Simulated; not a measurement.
# CH₄ClGaSe: one molecule under many settings

How do the results and run time of CH₄ClGaSe respond when the settings are drawn wide?

Method: the settings change from run to run; program: unnamed code, Gaussian basis.

**1. The relaxed structure**

The structure was relaxed beforehand with PBE0-D4 in a triple-zeta def2 set.

SMILES `[CH3][Ga]([Cl])[SeH]`, 8 atoms, charge 0, spin multiplicity 1.

Atoms are counted from 1 here; the program's logs count them from 0.

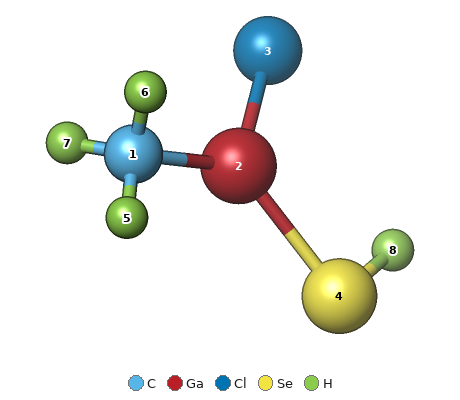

The geometry (colours as in the key); atoms are numbered from 1 in the order of the file.

**2. RPBE/6-31G**

Options: atoms shaken by 0.15 Å, D3(BJ) dispersion.

File in.yaml:

```yaml
crystal:
  periodic: [false, false, false]
  atoms:
    - {symbol: C, position_ang: [0.120986, 1.350247, -0.554382]}
    - {symbol: Ga, position_ang: [0.238824, -0.286656, 0.233262]}
    - {symbol: Cl, position_ang: [2.337207, -0.717301, 1.443032]}
    - {symbol: Se, position_ang: [-1.179685, -2.333683, -0.644565]}
    - {symbol: H, position_ang: [-1.074030, 1.497618, -1.028994]}
    - {symbol: H, position_ang: [-0.161788, 2.150586, 0.540519]}
    - {symbol: H, position_ang: [0.749618, 1.583157, -1.043426]}
    - {symbol: H, position_ang: [-0.214142, -3.117978, 0.799241]}
basis:
  gaussian: {orbitals: 6-31G}
hamiltonian: {xc: {name: RPBE}, dispersion: d3bj}
output: {forces: true}
```

On the command line:

```
$ dft run in.yaml --threads 4 --pin off --events-out ev --progress --plain --max-ram 10444MiB
```

Output, shortened:

```text
Functional definition: RPBE
  name "RPBE"
  cite "Hammer, Hansen & Nørskov, Phys. Rev. B 59, 7413 (1999) doi:10.1103/PhysRevB.59.7413"
  cite "Perdew, Burke & Ernzerhof, Phys. Rev. Lett. 77, 3865 (1996) doi:10.1103/PhysRevLett.77.3865"
[...]
906 factors; integrals over basis functions are off by at most 4.1e-4 eV
[...]
mean field -131322.87648950 eV, -4826.0266971465 hartree, gradient 3.7e-5 eV, S^2 0.000000; 0 other end points of the search recorded, 0 dependent functions left out
[...]
reference -131322.87653680 eV, -4826.0266988846 hartree; 46, 46 occupied and 42, 42 virtual orbitals, 906 factors
Total energy: -131324.17163356 eV, -4826.0742928125 hartree
Atom 0 at     0.120986     1.350247    -0.554382 Å, force   -20.593215    -1.906013    13.572658 eV/Å
Atom 1 at     0.238824    -0.286656     0.233262 Å, force     0.777522    -3.733068     0.533519 eV/Å
Atom 2 at     2.337207    -0.717301     1.443032 Å, force    -1.538163     0.188784    -0.692291 eV/Å
Atom 3 at    -1.179685    -2.333683    -0.644565 Å, force     2.388654     0.172391     3.013521 eV/Å
Atom 4 at    -1.074030     1.497618    -1.028994 Å, force     3.365585    -0.573327     0.719957 eV/Å
Atom 5 at    -0.161788     2.150586     0.540519 Å, force     1.351962    -1.647982    -2.842959 eV/Å
Atom 6 at     0.749618     1.583157    -1.043426 Å, force    15.682784     6.597972   -12.192877 eV/Å
Atom 7 at    -0.214142    -3.117978     0.799241 Å, force    -1.435129     0.901244    -2.111529 eV/Å
Dipole moment:    -0.531461     0.545533    -0.229705 e Å
```

Wall time 1.1 s (4 threads of Intel Xeon Platinum 8488C, shared host); peak memory 0.49 GiB.

Largest force 24.737 eV/Å, dipole 3.82 D.

**3. B2GP-PLYP/def2-SVP**

Set apart from the defaults: atoms shaken by 0.08 Å, high accuracy.

File in.yaml:

```yaml
crystal:
  periodic: [false, false, false]
  atoms:
    - {symbol: C, position_ang: [-0.078539, 1.534453, -0.506249]}
    - {symbol: Ga, position_ang: [0.223960, -0.371638, 0.354480]}
    - {symbol: Cl, position_ang: [2.003068, -0.849697, 1.290808]}
    - {symbol: Se, position_ang: [-1.203368, -2.429912, -0.071204]}
    - {symbol: H, position_ang: [-1.206894, 1.511070, -0.973574]}
    - {symbol: H, position_ang: [-0.257830, 2.074264, 0.487354]}
    - {symbol: H, position_ang: [0.605057, 1.788185, -0.976938]}
    - {symbol: H, position_ang: [-0.214285, -3.217772, 0.675495]}
basis:
  gaussian: {orbitals: def2-SVP}
hamiltonian: {xc: {name: B2GP-PLYP}}
accuracy: high
output: {forces: true}
```

Same command.

Output, shortened:

```text
Functional definition: B2GP-PLYP
  name "B2GP-PLYP"
  cite "Karton, Tarnopolsky, Lamère, Schatz & Martin, J. Phys. Chem. A 112, 12868 (2008) doi:10.1021/jp801805p"
  cite "Becke, Phys. Rev. A 38, 3098 (1988) doi:10.1103/PhysRevA.38.3098"
  cite "Lee, Yang & Parr, Phys. Rev. B 37, 785 (1988) doi:10.1103/PhysRevB.37.785"
[...]
2365 factors; integrals over basis functions are off by at most 3.5e-8 eV
[...]
mean field -131290.28716637 eV, -4824.8290616113 hartree, gradient 6.7e-8 eV, S^2 0.000000; 0 other end points of the search recorded, 0 dependent functions left out
24 core orbitals not correlated: weight in the atoms' cores, before any rotation towards them, 1.000 or more for the frozen orbitals, at most 0.000 for the correlated occupied ones
reference -131290.28718628 eV, -4824.8290623429 hartree; 22, 22 occupied and 70, 70 virtual orbitals, 2365 factors
second order -22.71708807 eV of doubles, -0.00000000 eV of singles
[...]
Total energy: -131298.46533799 eV, -4825.1296038747 hartree
Atom 0 at    -0.078539     1.534453    -0.506249 Å, force   -16.153740    -6.204585    10.680544 eV/Å
Atom 1 at     0.223960    -0.371638     0.354480 Å, force    -2.253364     0.185442    -2.333126 eV/Å
Atom 2 at     2.003068    -0.849697     1.290808 Å, force     1.434507    -0.308964     0.919232 eV/Å
Atom 3 at    -1.203368    -2.429912    -0.071204 Å, force     0.923915     1.399691     0.424348 eV/Å
Atom 4 at    -1.206894     1.511070    -0.973574 Å, force     3.219943     0.129654     0.603722 eV/Å
Atom 5 at    -0.257830     2.074264     0.487354 Å, force     0.646879    -0.101680    -1.435834 eV/Å
Atom 6 at     0.605057     1.788185    -0.976938 Å, force    12.276666     4.889850    -8.813680 eV/Å
Atom 7 at    -0.214285    -3.217772     0.675495 Å, force    -0.094806     0.010592    -0.045206 eV/Å
Dipole moment:    -0.034211     0.367444     0.025141 e Å
```

It took 10 s on 4 threads of Intel Xeon Platinum 8488C, shared host; peak memory 0.64 GiB.

Largest force 20.335 eV/Å, dipole 1.78 D.

**4. revPBE0/cc-pVDZ**

File in.yaml:

```yaml
crystal:
  periodic: [false, false, false]
  atoms:
    - {symbol: C, position_ang: [-0.166332, 1.390147, -0.428270]}
    - {symbol: Ga, position_ang: [0.198948, -0.413670, 0.215932]}
    - {symbol: Cl, position_ang: [1.985619, -0.781879, 1.362616]}
    - {symbol: Se, position_ang: [-1.135133, -2.278033, -0.132958]}
    - {symbol: H, position_ang: [-1.097738, 1.428014, -0.992800]}
    - {symbol: H, position_ang: [-0.230701, 2.071571, 0.422094]}
    - {symbol: H, position_ang: [0.656512, 1.720303, -1.065055]}
    - {symbol: H, position_ang: [-0.211174, -3.136462, 0.618432]}
basis:
  gaussian: {orbitals: cc-pVDZ}
hamiltonian: {xc: {name: revPBE0}}
output: {forces: true}
```

Same command.

Output, shortened:

```text
Functional definition: revPBE0
  name "revPBE0"
  cite "Zhang & Yang, Phys. Rev. Lett. 80, 890 (1998) doi:10.1103/PhysRevLett.80.890"
  cite "Adamo & Barone, J. Chem. Phys. 110, 6158 (1999) doi:10.1063/1.478522"
  cite "Perdew, Burke & Ernzerhof, Phys. Rev. Lett. 77, 3865 (1996) doi:10.1103/PhysRevLett.77.3865"
[...]
1146 factors; integrals over basis functions are off by at most 9.3e-4 eV
[...]
mean field -131343.43722500 eV, -4826.7822902395 hartree, gradient 2.1e-5 eV, S^2 0.000000; 0 other end points of the search recorded, 0 dependent functions left out
[...]
reference -131343.43725945 eV, -4826.7822915053 hartree; 46, 46 occupied and 60, 60 virtual orbitals, 1146 factors
Total energy: -131343.43725945 eV, -4826.7822915053 hartree
Atom 0 at    -0.166332     1.390147    -0.428270 Å, force     0.023644    -0.144229     0.048037 eV/Å
Atom 1 at     0.198948    -0.413670     0.215932 Å, force    -0.197730     0.061959    -0.132061 eV/Å
Atom 2 at     1.985619    -0.781879     1.362616 Å, force     0.335603    -0.069947     0.215612 eV/Å
Atom 3 at    -1.135133    -2.278033    -0.132958 Å, force    -0.171743    -0.075309    -0.084003 eV/Å
Atom 4 at    -1.097738     1.428014    -0.992800 Å, force    -0.281708     0.016526    -0.171795 eV/Å
Atom 5 at    -0.230701     2.071571     0.422094 Å, force    -0.021641     0.205908     0.253952 eV/Å
Atom 6 at     0.656512     1.720303    -1.065055 Å, force     0.245080     0.100230    -0.192948 eV/Å
Atom 7 at    -0.211174    -3.136462     0.618432 Å, force     0.068495    -0.095137     0.063206 eV/Å
Dipole moment:    -0.210532     0.257546    -0.185842 e Å
```

It took 1.8 s on 4 threads of Intel Xeon Platinum 8488C, shared host; peak memory 0.49 GiB.

Largest force 0.405 eV/Å, dipole 1.83 D.

**5. SPW92/STO-3G**

This run has high accuracy.

in.yaml, as its differences from that of step 4:

```diff
@@ -12,4 +12,4 @@
 basis:
-  gaussian: {orbitals: cc-pVDZ}
-hamiltonian: {xc: {name: revPBE0}}
-output: {forces: true}
+  gaussian: {orbitals: STO-3G}
+hamiltonian: {xc: {name: SPW92}}
+accuracy: high
```

Same command.

Output:

```text
Functional definition: SPW92
  name "SPW92"
  cite "Dirac, Proc. Camb. Phil. Soc. 26, 376 (1930) doi:10.1017/S0305004100016108"
  cite "Slater, Phys. Rev. 81, 385 (1951) doi:10.1103/PhysRev.81.385"
  cite "Perdew & Wang, Phys. Rev. B 45, 13244 (1992) doi:10.1103/PhysRevB.45.13244"
  exchange = slater_x
  correlation = pw_c
885 factors; integrals over basis functions are off by at most 2.3e-8 eV
mean field evaluation 1: about -128554.2794 eV, gradient 2.7e2 eV
mean field evaluation 2: about -129339.2500 eV, gradient 1.5e2 eV
mean field evaluation 4: about -129610.8351 eV, gradient 5.5e1 eV
mean field evaluation 8: about -129610.8354 eV, gradient 5.5e1 eV
mean field evaluation 16: about -129625.8814 eV, gradient 1.9e-4 eV
mean field evaluation 32: about -129623.4355 eV, gradient 1.5e1 eV
mean field -129625.88137634 eV, -4763.6632770024 hartree, gradient 1.8e-8 eV, S^2 0.000000; 5 other end points of the search recorded, 0 dependent functions left out
reference -129625.88137876 eV, -4763.6632770912 hartree; 46, 46 occupied and 8, 8 virtual orbitals, 885 factors
Total energy: -129625.88137876 eV, -4763.6632770912 hartree
```

Wall time 0.95 s (4 threads of Intel Xeon Platinum 8488C, shared host); peak memory 0.49 GiB.

**6. PBE0-DH/ANO-RCC-VTZP**

This run has atoms shaken by 0.03 Å, relativity set to scalar, high accuracy.

File in.yaml:

```yaml
crystal:
  periodic: [false, false, false]
  atoms:
    - {symbol: C, position_ang: [-0.155619, 1.456688, -0.395132]}
    - {symbol: Ga, position_ang: [0.195792, -0.364909, 0.270396]}
    - {symbol: Cl, position_ang: [1.996852, -0.759204, 1.410452]}
    - {symbol: Se, position_ang: [-1.109026, -2.300189, -0.099468]}
    - {symbol: H, position_ang: [-1.102636, 1.434513, -1.018231]}
    - {symbol: H, position_ang: [-0.225605, 2.105952, 0.482796]}
    - {symbol: H, position_ang: [0.670147, 1.731913, -1.100246]}
    - {symbol: H, position_ang: [-0.213500, -3.138993, 0.648952]}
basis:
  gaussian: {orbitals: ANO-RCC-VTZP}
hamiltonian: {xc: {name: PBE0-DH}, pseudopotentials: {relativity: scalar}}
accuracy: high
output: {forces: true}
```

Same command.

Output, shortened:

```text
Functional definition: PBE0-DH
  name "PBE0-DH"
  cite "Brémond & Adamo, J. Chem. Phys. 135, 024106 (2011) doi:10.1063/1.3604569"
  cite "Perdew, Burke & Ernzerhof, Phys. Rev. Lett. 77, 3865 (1996) doi:10.1103/PhysRevLett.77.3865"
[...]
3790 factors; integrals over basis functions are off by at most 4.5e-9 eV
[...]
mean field -132653.78171728 eV, -4874.9365621474 hartree, gradient 5.2e-8 eV, S^2 0.000000; 0 other end points of the search recorded, 0 dependent functions left out
24 core orbitals not correlated: weight in the atoms' cores, before any rotation towards them, 1.000 or more for the frozen orbitals, at most 0.000 for the correlated occupied ones
reference -132653.78172041 eV, -4874.9365622624 hartree; 22, 22 occupied and 160, 160 virtual orbitals, 3790 factors
second order -34.80997256 eV of doubles, -0.00000000 eV of singles
[...]
Total energy: -132658.13296698 eV, -4875.0964676245 hartree
Relativity: scalar
Atom 0 at    -0.155619     1.456688    -0.395132 Å, force    -0.417567    -0.692841    -1.239015 eV/Å
Atom 1 at     0.195792    -0.364909     0.270396 Å, force    -0.043987    -0.291690    -0.153720 eV/Å
Atom 2 at     1.996852    -0.759204     1.410452 Å, force    -0.322956     0.104970    -0.173089 eV/Å
Atom 3 at    -1.109026    -2.300189    -0.099468 Å, force    -0.018389     0.882570    -0.177945 eV/Å
Atom 4 at    -1.102636     1.434513    -1.018231 Å, force     1.054097     0.194117     1.044806 eV/Å
Atom 5 at    -0.225605     2.105952     0.482796 Å, force     0.023287     0.077639    -0.515357 eV/Å
Atom 6 at     0.670147     1.731913    -1.100246 Å, force    -0.628219    -0.057246     0.949132 eV/Å
Atom 7 at    -0.213500    -3.138993     0.648952 Å, force     0.353733    -0.217518     0.265188 eV/Å
Dipole moment:    -0.245347     0.310857    -0.206208 e Å
```

It took 3.2 min on 4 threads of Intel Xeon Platinum 8488C, shared host; peak memory 1.9 GiB.

Largest force 1.497 eV/Å, dipole 2.14 D.

(Part 1 of 2 ends here.)
